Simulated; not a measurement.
# V_N-Cd_Al in AlN (P6_3mc), charge −1

Wanted: the geometry of V_N-Cd_Al at charge −1 in AlN (P6_3mc), and the states that it brings. We take a cell of 72 host atoms with 1 site emptied and Cd put on another atom's site.

Method: plane-wave PAW DFT, r2SCAN; relaxation and single points of a defect supercell at fixed charge in a uniform background.

### 1. Starting point

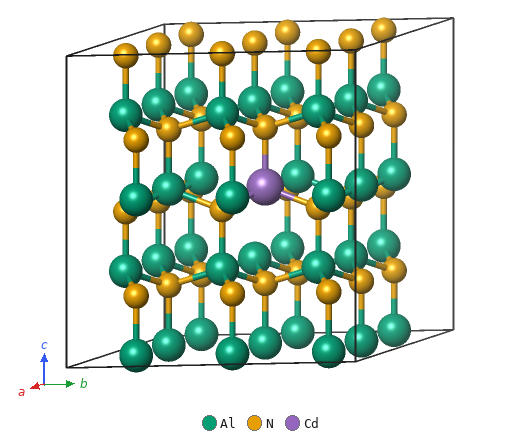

The cell as given, slightly off an axis (aluminium teal, nitrogen orange, cadmium purple).

The cell holds 71 atoms: 35 Al, 35 N and 1 Cd. Cell: a = 9.320 Å, b = 9.320 Å, c = 9.956 Å, α = 90.0°, β = 90.0°, γ = 120.0°. It derives from AlN (space group P6_3mc). Nearest the centre at fractional (0.667, 0.500, 0.470): Cd57 at 0.94 Å, Al33 at 2.37 Å, N63 at 2.37 Å, Al26 at 2.39 Å, N66 at 2.39 Å, N58 at 2.39 Å, Al34 at 2.39 Å, N59 at 2.92 Å. The cell carries charge −1.

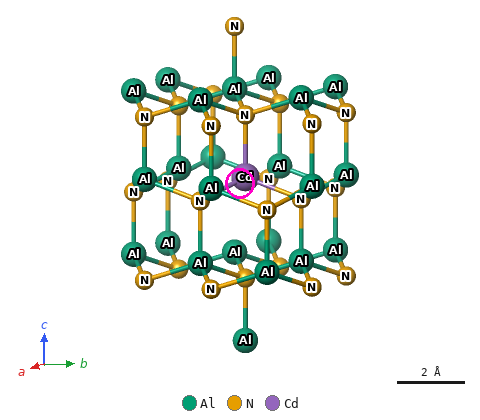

The atoms within 5 Å of the centre. A ring marks the centre wherever it is empty.

Structure file:

```xyz
71
Lattice="9.3196 0.0000 0.0000 -4.6598 8.0710 0.0000 0.0000 0.0000 9.9565" Properties=species:S:1:pos:R:3 pbc="T T T"
Al    1.5533    0.8968    2.4852
Al    0.0000    1.7936    4.9743
N     1.5533    0.8968    4.3848
N     0.0000    1.7936    1.8957
Al    1.5533    0.8968    7.4634
Al    0.0000    1.7936    9.9525
N     1.5533    0.8968    9.3631
N     0.0000    1.7936    6.8739
Al    0.0000    3.5871    2.4852
Al   -1.5533    4.4839    4.9743
N     0.0000    3.5871    4.3848
N    -1.5533    4.4839    1.8957
Al    0.0000    3.5871    7.4634
Al   -1.5533    4.4839    9.9525
N     0.0000    3.5871    9.3631
N    -1.5533    4.4839    6.8739
Al   -1.5533    6.2774    2.4852
Al   -3.1065    7.1742    4.9743
N    -1.5533    6.2774    4.3848
N    -3.1065    7.1742    1.8957
Al   -1.5533    6.2774    7.4634
Al   -3.1065    7.1742    9.9525
N    -1.5533    6.2774    9.3631
N    -3.1065    7.1742    6.8739
Al    4.6598    0.8968    2.4852
Al    3.1065    1.7936    4.9743
N     4.6598    0.8968    4.3848
N     3.1065    1.7936    1.8957
Al    4.6598    0.8968    7.4634
Al    3.1065    1.7936    9.9525
N     4.6598    0.8968    9.3631
N     3.1065    1.7936    6.8739
Al    3.1065    3.5871    2.4852
Al    1.5533    4.4839    4.9743
N     1.5533    4.4839    1.8957
Al    3.1065    3.5871    7.4634
Al    1.5533    4.4839    9.9525
N     3.1065    3.5871    9.3631
N     1.5533    4.4839    6.8739
Al    1.5533    6.2774    2.4852
Al    0.0000    7.1742    4.9743
N     1.5533    6.2774    4.3848
N     0.0000    7.1742    1.8957
Al    1.5533    6.2774    7.4634
Al    0.0000    7.1742    9.9525
N     1.5533    6.2774    9.3631
N     0.0000    7.1742    6.8739
Al    7.7663    0.8968    2.4852
Al    6.2130    1.7936    4.9743
N     7.7663    0.8968    4.3848
N     6.2130    1.7936    1.8957
Al    7.7663    0.8968    7.4634
Al    6.2130    1.7936    9.9525
N     7.7663    0.8968    9.3631
N     6.2130    1.7936    6.8739
Al    6.2130    3.5871    2.4852
Cd    4.6598    4.4839    4.9743
N     6.2130    3.5871    4.3848
N     4.6598    4.4839    1.8957
Al    6.2130    3.5871    7.4634
Al    4.6598    4.4839    9.9525
N     6.2130    3.5871    9.3631
N     4.6598    4.4839    6.8739
Al    4.6598    6.2774    2.4852
Al    3.1065    7.1742    4.9743
N     4.6598    6.2774    4.3848
N     3.1065    7.1742    1.8957
Al    4.6598    6.2774    7.4634
Al    3.1065    7.1742    9.9525
N     4.6598    6.2774    9.3631
N     3.1065    7.1742    6.8739
```

Known beforehand: the electronic dielectric constant, (4.49, 4.49, 4.72), and the static one, (8.15, 8.15, 9.65), computed on the host (DFPT, PBEsol, on the r2SCAN cell), and a cell off the functional's own equilibrium shifts the ionic part.

The cell's shortest repeat is 9.3 Å.

Spin is on, and the cell's moment is fixed at 1 μB.

### 2. Relaxation, r2SCAN

Each atom starts 0.05 Å or so off its site in a random direction: a symmetric start keeps its symmetry, and would miss off-centre moves and Jahn–Teller distortions. Forces are taken at one point at (¼, ¼, ¼). The cell holds 1 electron more than the neutral one, with a uniform background that keeps it neutral on the whole. The electron count is odd, so at least one spin is unpaired; this run locks the moment at 1 μB.

The input, qm1_M1.relax/input.yaml:

```yaml
crystal:
  lattice:
    - [3.10652185, 3.0e-08, 0.0]
    - [-1.55326095, 2.69032682, 0.0]
    - [0.0, 0.0, 4.97823886]
  atoms:
    - { symbol: Al, position: [0.66666667, 0.33333333, 0.49920333] }
    - { symbol: Al, position: [0.33333333, 0.66666667, 0.99920333] }
    - { symbol: "N", position: [0.66666667, 0.33333333, 0.88079667] }
    - { symbol: "N", position: [0.33333333, 0.66666667, 0.38079667] }
  supercell: [3, 3, 2]
  defects: [{ vacancy: 34 }, { substitution: { at: 57, symbol: Cd } }]
total_charge: -1
basis:
  ecutwfc: 500
  xc_grid: 2
hamiltonian:
  xc: r2scan
  pseudopotentials: { kind: paw, paw: { folder: soft_1 } }
kpoints:
  mp_grid: { grid: [1, 1, 1], shift: [0.25, 0.25, 0.25] }
magnetization:
  spin_polarized: true
  initial_magnetization: 1
  spin_locking: { lock_magnetization: hard }
scf:
  occupations: { method: fixed }
  max_iter: 80
output:
  forces: true
  charged_corrections:
    epsilon: [4.49, 4.49, 4.72]
    static_epsilon: [8.15, 8.15, 9.65]
    defect_position: [0.666667, 0.5, 0.47]
relax:
  f_tol: 0.02
  max_steps: 80
  random_displacement: { amplitude: 0.05, seed: 3996 }
checkpoint:
  write: "../qm1_M1.relax.run"
  compress: false
  write_wavefunctions: true
  write_every: 100000
```

The run is started by

```sh
dft run input.yaml --threads 8 --pin off --max-ram 15073MiB --backend cpu --events-out ev --progress --plain --runs-dir out
```

Numbers of over 12 decimals in the logs are rounded to 6 here.

The program printed:

```text
[... repeated set-up lines and file paths are left out, and long positions are rounded to six places ...]
Warning: This run holds its total moment fixed (magnetization.spin_locking.lock_magnetization: hard) and mixes its density by anderson or broyden (scf.mixing.algorithm, typed or taken by auto). [...]
Engine: dft, aarch64-unknown-linux-gnu
Pseudopotentials: kind: paw
Pseudopotential: Al, paw, valence charge 3, recommended cutoff 500 eV (meta_gga), soft_1/Al.paw
Pseudopotential: N, paw, valence charge 5, recommended cutoff 500 eV (meta_gga), soft_1/N.paw
Pseudopotential: Cd, paw, valence charge 20, recommended cutoff 500 eV (meta_gga), soft_1/Cd.paw
Functional definition: r2SCAN
  parameter k0 = 0.174
  parameter k1 = 0.065
  parameter a1 = 4.9479
  exchange = r2scan_x(k0 = k0, k1 = k1, a1 = a1)
  correlation = r2scan_c
Crystal: 71 atoms, lattice volume = 748.907 Å³
Basis set: ecut = 500 eV, 18913 PW (Γ), exchange–correlation on 144×144×150 points (8 copies of the dense FFT grid, shifted against one another)
Bands: 222, of which v1, the nominal top of the filled ones, is band 151 counted from 1 (150 counted from 0)
Symmetry: 1 space group operations
k-points: 1
Non-local potential: Al, projectors of the file, l = 0: 2, l = 1: 2, l = 2: 1
Non-local potential: N, projectors of the file, l = 0: 2, l = 1: 2, l = 2: 1
Non-local potential: Cd, projectors of the file, l = 0: 3, l = 1: 2, l = 2: 2, l = 3: 1
PAW form: soft (Blöchl's): semilocal exchange-correlation on the pseudo side does not see the compensation charge
PAW frozen core: Al, regenerated for the run's functional (the file was generated under x = pbe(κ = 0.804, μ = 0.219515), c = pbe(β = 0.066725))
PAW frozen core: N, regenerated for the run's functional (the file was generated under x = pbe(κ = 0.804, μ = 0.219515), c = pbe(β = 0.066725))
PAW frozen core: Cd, regenerated for the run's functional (the file was generated under x = pbe(κ = 0.804, μ = 0.219515), c = pbe(β = 0.066725))
PAW one-centre angular grid: Al, 302 points (default); XC on 160 Gauss nodes
PAW one-centre angular grid: N, 302 points (default); XC on 160 Gauss nodes
PAW one-centre angular grid: Cd, 590 points (default); XC on 160 Gauss nodes
Initial density: superposition of atomic densities (chi_scale 0.1, normalization cell, long waves kept (reshape's long-wave potential 0.59 eV rms))
Starting moments: Σ|m| = 1 μB on 71 of 71 sites
Initial wavefunctions: pseudopotential atomic-orbital guess
Functional: x = r2scan, c = r2scan; τ floored in thin density (d = 2e-4 eV/Å³)
SCF iter   1: F=—  HF=-40779.171057 eV  |F-HF|=—  |Δ(HF+E_count)|=         —  Δρ=6.46e-2 (↑6.43e-2 ↓6.46e-2)  dr2=1.60e2  dr2_τ=4.56e0  dr2_m=4.19e-2  M=1.000 μB ∫|m|=1.006 μB  β_m=1.20  ethr=3.10e-3  ⟨swp⟩=4.0  Hψ=1418  notcnv=0  defer=138
preconditioner: auto → Resta (q_TF=auto, 2.344 Å⁻¹)  ε∞=3.3  [insulator: Δε(μ)=0.190 eV  Ē_g=15.218 eV  n_scr=162 (ndim 8)  ℏωp=23.2 eV  f_vac=0.000  ε∞_Penn≈3.3]
spin=Collinear: Resta preconditioning applied to the charge; magnetization (m = ρ↑ − ρ↓) channel mixes plain (no charge-response kernel on spin).
SCF iter   2: F=—  HF=-40748.511271 eV  |F-HF|=—  |Δ(HF+E_count)|=    3.07e1  Δρ=3.37e-2 (↑3.37e-2 ↓3.37e-2)  dr2=4.50e1  dr2_τ=3.47e-1  dr2_m=5.19e-3  M=1.000 μB ∫|m|=1.139 μB  β_m=1.20  ethr=3.10e-3  ⟨swp⟩=3.0  Hψ=774  notcnv=0  defer=138  κ⁻¹=1.0e0(r=1)
SCF iter   3: F=—  HF=-40743.969518 eV  |F-HF|=—  |Δ(HF+E_count)|=    4.54e0  Δρ=1.72e-2 (↑1.72e-2 ↓1.72e-2)  dr2=5.96e0  dr2_τ=5.76e-2  dr2_m=3.54e-3  M=1.000 μB ∫|m|=1.245 μB  β_m=1.20  ethr=3.10e-3  ⟨swp⟩=3.0  Hψ=687  notcnv=0  defer=138  κ⁻¹=6.3e-2(r=2)
SCF iter   4: F=—  HF=-40744.544724 eV  |F-HF|=—  |Δ(HF+E_count)|=   5.75e-1  Δρ=1.14e-2 (↑1.14e-2 ↓1.14e-2)  dr2=2.11e0  dr2_τ=2.79e-2  dr2_m=1.42e-3  M=1.000 μB ∫|m|=1.217 μB  β_m=1.20  ethr=1.98e-3  ⟨swp⟩=2.0  Hψ=467  notcnv=0  defer=138  κ⁻¹=7.1e-3(r=3)
SCF iter   5: F=—  HF=-40744.703515 eV  |F-HF|=—  |Δ(HF+E_count)|=   1.59e-1  Δρ=1.80e-3 (↑1.80e-3 ↓1.75e-3)  dr2=9.61e-2  dr2_τ=8.02e-4  dr2_m=1.17e-3  M=1.000 μB ∫|m|=1.214 μB  β_m=1.20  ethr=7.00e-4  ⟨swp⟩=3.0  Hψ=532  notcnv=0  defer=139  κ⁻¹=1.7e-4(r=4)
SCF iter   6: F=—  HF=-40744.717276 eV  |F-HF|=—  |Δ(HF+E_count)|=   1.38e-2  Δρ=9.69e-4 (↑9.49e-4 ↓9.69e-4)  dr2=2.92e-2  dr2_τ=2.59e-4  dr2_m=3.97e-4  M=1.000 μB ∫|m|=1.164 μB  β_m=1.20  ethr=3.19e-5  ⟨swp⟩=3.0  Hψ=689  notcnv=0  defer=139  κ⁻¹=1.4e-4(r=5)
SCF iter   7: F=—  HF=-40744.719821 eV  |F-HF|=—  |Δ(HF+E_count)|=   2.55e-3  Δρ=4.74e-4 (↑4.69e-4 ↓4.74e-4)  dr2=6.25e-3  dr2_τ=3.42e-5  dr2_m=2.07e-4  M=1.000 μB ∫|m|=1.155 μB  β_m=1.20  ethr=9.70e-6  ⟨swp⟩=3.0  Hψ=539  notcnv=0  defer=139  κ⁻¹=3.1e-5(r=6)
SCF iter   8: F=—  HF=-40744.722502 eV  |F-HF|=—  |Δ(HF+E_count)|=   2.68e-3  Δρ=2.30e-4 (↑2.29e-4 ↓2.30e-4)  dr2=1.56e-3  dr2_τ=9.34e-6  dr2_m=6.30e-5  M=1.000 μB ∫|m|=1.165 μB  β_m=1.20  ethr=2.08e-6  ⟨swp⟩=3.0  Hψ=706  notcnv=0  defer=139  κ⁻¹=1.3e-5(r=7)
SCF iter   9: F=—  HF=-40744.723142 eV  |F-HF|=—  |Δ(HF+E_count)|=   6.41e-4  Δρ=1.59e-4 (↑1.59e-4 ↓1.42e-4)  dr2=7.78e-4  dr2_τ=3.49e-6  dr2_m=1.88e-5  M=1.000 μB ∫|m|=1.166 μB  β_m=1.20  ethr=5.18e-7  ⟨swp⟩=3.0  Hψ=538  notcnv=0  defer=139  κ⁻¹=3.4e-6(r=8)
SCF iter  10: F=—  HF=-40744.723474 eV  |F-HF|=—  |Δ(HF+E_count)|=   3.32e-4  Δρ=1.16e-4 (↑1.16e-4 ↓9.36e-5)  dr2=3.67e-4  dr2_τ=1.76e-6  dr2_m=1.05e-5  M=1.000 μB ∫|m|=1.165 μB  β_m=1.20  ethr=2.58e-7  ⟨swp⟩=3.0  Hψ=571  notcnv=0  defer=139  κ⁻¹=1.5e-6(r=8)
SCF iter  11: F=—  HF=-40744.723637 eV  |F-HF|=—  |Δ(HF+E_count)|=   1.63e-4  Δρ=9.91e-5 (↑9.91e-5 ↓6.63e-5)  dr2=2.23e-4  dr2_τ=1.07e-6  dr2_m=6.71e-6  M=1.000 μB ∫|m|=1.166 μB  β_m=1.20  ethr=1.22e-7  ⟨swp⟩=3.0  Hψ=535  notcnv=0  defer=139  κ⁻¹=5.4e-6(r=8)
SCF iter  12: F=—  HF=-40744.723695 eV  |F-HF|=—  |Δ(HF+E_count)|=   5.78e-5  Δρ=8.06e-5 (↑8.06e-5 ↓5.48e-5)  dr2=1.50e-4  dr2_τ=6.85e-7  dr2_m=4.62e-6  M=1.000 μB ∫|m|=1.167 μB  β_m=1.20  ethr=7.42e-8  ⟨swp⟩=3.0  Hψ=535  notcnv=0  defer=139  κ⁻¹=2.3e-6(r=8)
SCF iter  13: F=—  HF=-40744.723738 eV  |F-HF|=—  |Δ(HF+E_count)|=   4.31e-5  Δρ=4.78e-5 (↑4.78e-5 ↓3.61e-5)  dr2=5.99e-5  dr2_τ=2.77e-7  dr2_m=2.07e-6  M=1.000 μB ∫|m|=1.167 μB  β_m=1.20  ethr=5.00e-8  ⟨swp⟩=3.0  Hψ=610  notcnv=0  defer=139  κ⁻¹=3.9e-5(r=8)
SCF iter  14: F=—  HF=-40744.723734 eV  |F-HF|=—  |Δ(HF+E_count)|=   4.24e-6  Δρ=2.58e-5 (↑2.58e-5 ↓1.79e-5)  dr2=1.53e-5  dr2_τ=7.02e-8  dr2_m=1.39e-6  M=1.000 μB ∫|m|=1.167 μB  β_m=1.20  ethr=1.99e-8  ⟨swp⟩=3.0  Hψ=785  notcnv=0  defer=139  κ⁻¹=8.4e-5(r=8)
[...]
SCF iter   3: F=—  HF=-40750.508755 eV  |F-HF|=—  |Δ(HF+E_count)|=   4.12e-4  Δρ=1.78e-4 (↑1.78e-4 ↓1.74e-4)  dr2=1.03e-3  dr2_τ=4.96e-6  dr2_m=6.58e-7  M=1.000 μB ∫|m|=1.161 μB  β_m=1.20  ethr=1.02e-6  ⟨swp⟩=2.0  Hψ=537  notcnv=0  defer=137  κ⁻¹=7.8e-2(r=2)
SCF iter   4: F=—  HF=-40750.508687 eV  |F-HF|=—  |Δ(HF+E_count)|=   6.80e-5  Δρ=8.40e-5 (↑6.51e-5 ↓8.40e-5)  dr2=1.44e-4  dr2_τ=8.32e-7  dr2_m=2.91e-6  M=1.000 μB ∫|m|=1.160 μB  β_m=1.20  ethr=3.41e-7  ⟨swp⟩=2.0  Hψ=542  notcnv=0  defer=135  κ⁻¹=4.8e-3(r=3)
SCF iter   5: F=—  HF=-40750.508749 eV  |F-HF|=—  |Δ(HF+E_count)|=   6.19e-5  Δρ=2.74e-5 (↑2.55e-5 ↓2.74e-5)  dr2=1.77e-5  dr2_τ=1.18e-7  dr2_m=2.97e-7  M=1.000 μB ∫|m|=1.160 μB  β_m=1.20  ethr=4.77e-8  ⟨swp⟩=3.0  Hψ=570  notcnv=0  defer=135  κ⁻¹=8.9e-4(r=4)
SCF iter   6: F=—  HF=-40750.508299 eV  |F-HF|=—  |Δ(HF+E_count)|=   4.50e-4  Δρ=1.43e-5 (↑1.43e-5 ↓1.39e-5)  dr2=5.69e-6  dr2_τ=3.37e-8  dr2_m=3.30e-8  M=1.000 μB ∫|m|=1.160 μB  β_m=1.20  ethr=5.89e-9  ⟨swp⟩=2.5  Hψ=534  notcnv=0  defer=134  κ⁻¹=3.0e-4(r=5)
SCF iter   7: F=—  HF=-40750.508300 eV  |F-HF|=—  |Δ(HF+E_count)|=   1.20e-6  Δρ=6.29e-6 (↑6.00e-6 ↓6.29e-6)  dr2=8.90e-7  dr2_τ=7.58e-9  dr2_m=2.47e-8  M=1.000 μB ∫|m|=1.160 μB  β_m=1.20  ethr=1.89e-9  ⟨swp⟩=2.0  Hψ=533  notcnv=0  defer=134  κ⁻¹=5.6e-5(r=6)
SCF iter   8: F=—  HF=-40750.508301 eV  |F-HF|=—  |Δ(HF+E_count)|=   7.28e-7  Δρ=2.87e-6 (↑2.61e-6 ↓2.87e-6)  dr2=1.49e-7  dr2_τ=1.57e-9  dr2_m=3.72e-9  M=1.000 μB ∫|m|=1.160 μB  β_m=1.20  ethr=2.96e-10  ⟨swp⟩=2.0  Hψ=563  notcnv=0  defer=134  κ⁻¹=1.6e-5(r=7)
SCF iter   9: F=-40750.508301 eV  HF=-40750.508301 eV  |F-HF|=2.04e-8  |Δ(HF+E_count)|=   1.17e-7  Δρ=1.50e-6 (↑1.50e-6 ↓1.46e-6)  dr2=4.81e-8  dr2_τ=3.63e-10  dr2_m=2.78e-10  M=1.000 μB ∫|m|=1.160 μB  ethr=3.32e-11  ⟨swp⟩=4.0  Hψ=1047  notcnv=0
SCF 8 converged in 9 iterations: F = -40750.508301 eV  dr2 = 4.81e-8
relax step   8: F+E_penalty+E_count = -40750.50830091 eV  Δ(F+E_penalty+E_count) = -1.646e-3 eV  max|allowed force component| = 1.046e-2 eV/Å  Δτ_max = 0.0145 Å  (9 SCF iters, accepted)
NSCF: frozen V_eff on 1 k-points
the band table was solved once a step of the walk had ended and its energy, with any forces and stress, was formed, with the checks that follow a solve (2353 applications of the Hamiltonian). They found nothing against the state; [...]
iter 1 solved again at ethr=1.60e-11 eV; its pass at ethr=3.10e-3 eV (dr2=4.81e-8 eV) is discarded
SCF iter   1: F=—  HF=-40750.508301 eV  |F-HF|=—  |Δ(HF+E_count)|=         —  Δρ=1.50e-6 (↑1.50e-6 ↓1.46e-6)  dr2=4.81e-8  dr2_τ=3.63e-10  dr2_m=2.79e-10  M=1.000 μB ∫|m|=1.160 μB  β_m=1.20  ethr=1.60e-11  ⟨swp⟩=1.0  Hψ=1238  notcnv=0
SCF iter   2: F=-40750.508301 eV  HF=-40750.508301 eV  |F-HF|=1.43e-8  |Δ(HF+E_count)|=   1.42e-8  Δρ=1.10e-6 (↑1.10e-6 ↓1.09e-6)  dr2=2.65e-8  dr2_τ=1.94e-10  dr2_m=4.88e-11  M=1.000 μB ∫|m|=1.160 μB  ethr=1.60e-11  ⟨swp⟩=3.0  Hψ=756  notcnv=0
SCF 9 converged in 2 iterations: F = -40750.508301 eV  dr2 = 2.65e-8
NSCF: frozen V_eff on 1 k-points
the band table was solved once a step of the walk had ended and its energy, with any forces and stress, was formed, with the checks that follow a solve (1602 applications of the Hamiltonian). They found nothing against the state; [...]
SCF converged after 2 iterations
Stability not checked: this state was not tested for a lower state beside it, because the mixer in use, unlike msr1, does not test its closes by its own steps (another_mixer; see scf.mixing.algorithm and scf.lower_state_search)
Magnetization: 1.0000 μB (151.0000 up, 150.0000 down)
Absolute magnetization: 1.1704 μB (∫|ρ↑−ρ↓|, with the PAW one-centre terms)
Spin contamination: 0.0116 ħ² per cell (⟨S²⟩ above its minimum at these occupations)
Per-site moments (μB) at R_I (Å): [(-0.000233212, 0.776614), (0.000103269, 0.778100), (0.00686992, 0.773606), [... 68 left out ...]
Free energy (F): -40750.508301 eV
Harris-Foulkes:  -40750.508301 eV  (|F-HF|=1.43e-8)
Internal energy: -40750.508301 eV  (E = F + TS)
E sigma→0 (E₀):  -40750.508301 eV
Fermi energy:    10.732651 (↑ 10.732651, ↓ 7.710734) eV
--- Per-component energies (eV) ---
  E_band       = -52.747307
  E_kinetic    = 5981.580282
  E_local      = -11965.382623  (includes V_loc(G=0)·N_el)
  E_nonlocal   = 1651.349506
  E_hartree    = 4920.972169
  E_xc         = -3530.758837
  E_vxc        = -4359.536080  (∫ρ·V_xc dr)
  E_paw        = -25295.590424  (= ΣΔE_a)
  E_vpaw       = -1438.519391  (= ΣTr[D̂ρ^β])
  E_aug_tail   = 0.000359  (compensation charges beyond the density's cutoff)
  E_vtau       = 235.817620  (kinetic-family band-sum trace: ∫τ·v_τ [+ j·A + Jᵃ·Aᵃ] dr)
  E_ewald      = -12508.975417
  E_core_change = -3.703316  (= ΣΔE_core)
  E_smearing   = -0.000000  (= −TS)
  E_closure    = 0.000000  (closes the sum)
  E_deformation_potential = -17.299993  (in the stress; not in F)
  Σ components = -40750.508301   (vs F -40750.508301, Δ=0.00e0)
--- Forces (eV/Å), atoms counted from 1 ---
  atom   1  Al    -0.00273988     0.00126513    -0.00410096
  atom   2  Al    -0.00093047    -0.00064738     0.00136098
  [... 23 atoms left out ...]
  atom  26  Al     0.00508966     0.00457201     0.00055222
  [... 6 atoms left out ...]
  atom  33  Al     0.00369999     0.00526422    -0.00856544
  atom  34  Al    -0.00210704    -0.00470659    -0.00073655
  [... 1 atom left out ...]
  atom  36  Al    -0.00860894    -0.00768507    -0.00663037
  [... 20 atoms left out ...]
  atom  57  Cd     0.00400344     0.00341719    -0.00205010
  atom  58  N     -0.00194407     0.00071328     0.00088428
  atom  59  N      0.00018299     0.00002335     0.00060599
  [... 3 atoms left out ...]
  atom  63  N      0.00023817     0.00220598    -0.00404491
  atom  64  Al    -0.00165290    -0.00188247    -0.00292715
  [... 1 atom left out ...]
  atom  66  N     -0.00121360    -0.00991576     0.00524752
  [... 5 atoms left out ...]
  max |Σ_I F_I| component: 1.82e-2 eV/Å
--- Charged-cell corrections in eV (Makov–Payne, q = -1.000 e, ε = [8.150, 8.150, 9.650]) ---
  F (periodic)     = -40750.508301  (uncorrected; the corrections below are reported, never added to it)
  E_corr1          = +0.262777  (monopole, q²α_M/2ε̄L, of the cell on which ε is isotropic)
  F Makov-Payne    = -40750.245523  (F + E_corr1; no measured alignment; for a localised charge, not one spread in a band: unchecked)
  no potential alignment in this run, which stands beside a crystal: run the host's input off dft write-host-input, and read the two finished runs by dft place-levels (neither reads a slab, a wire or a sheet, whose cell leaves a vacuum)
--- Band table (eV) ---
  k-point 0 ↑: bands = ["-95.8552", "-56.0239", "-55.9900", "-55.9668", [... 214 left out ...] "17.9438", "17.9977", "18.0641", "18.1941"]
  k-point 0 ↓: bands = ["-95.8125", "-56.0092", "-55.9472", "-55.9032", [... 214 left out ...] "17.9728", "18.0196", "18.1293", "18.2357"]
--- Relaxed structure (8 steps of the walk, 6 accepted, 0 SCFs on fresh bases) ---
  F+E_penalty+E_count = -40750.50830091 eV   max|allowed force component| = 1.046e-2 eV/Å
  atoms:
    - { symbol: Al, position: [0.222203, 0.108926, 0.249499] }
    - { symbol: Al, position: [0.113433, 0.223521, 0.499250] }
    [... 23 atoms left out ...]
    - { symbol: Al, position: [0.449518, 0.227453, 0.491779] }
    [... 6 atoms left out ...]
    - { symbol: Al, position: [0.553158, 0.431544, 0.242122] }
    - { symbol: Al, position: [0.449999, 0.565022, 0.509174] }
    [... 1 atom left out ...]
    - { symbol: Al, position: [0.554743, 0.446658, 0.751177] }
    [... 20 atoms left out ...]
    - { symbol: Cd, position: [0.724802, 0.535921, 0.489354] }
    - { symbol: N, position: [0.896755, 0.437180, 0.435056] }
    - { symbol: N, position: [0.778426, 0.554080, 0.187210] }
    [... 3 atoms left out ...]
    - { symbol: N, position: [0.777779, 0.555631, 0.714691] }
    - { symbol: Al, position: [0.889585, 0.778291, 0.248333] }
    [... 1 atom left out ...]
    - { symbol: N, position: [0.899132, 0.798563, 0.432841] }
    [... 5 atoms left out ...]
```

It took 2 min on 8 threads of Arm Neoverse V2, shared host; peak memory 2.8 GiB.

(Part 1 of 2 ends here.)

[Logs are printed without paths, hosts, clocks, repeated set-up lines and the standing remarks that a program may print on its own settings, such as how far it seeks lower states.]

[Hosts, paths, dates, database ids (printed as entryN), source tags and the programs' standing remarks are cut or masked in the printed files.]

[A defect's name tells the site on which it was built; relaxed atoms can leave that site.]

[For some hosts the program warned that the k-mesh of the response run may be too coarse for force constants and the static dielectric constant; such warnings are not shown here.]
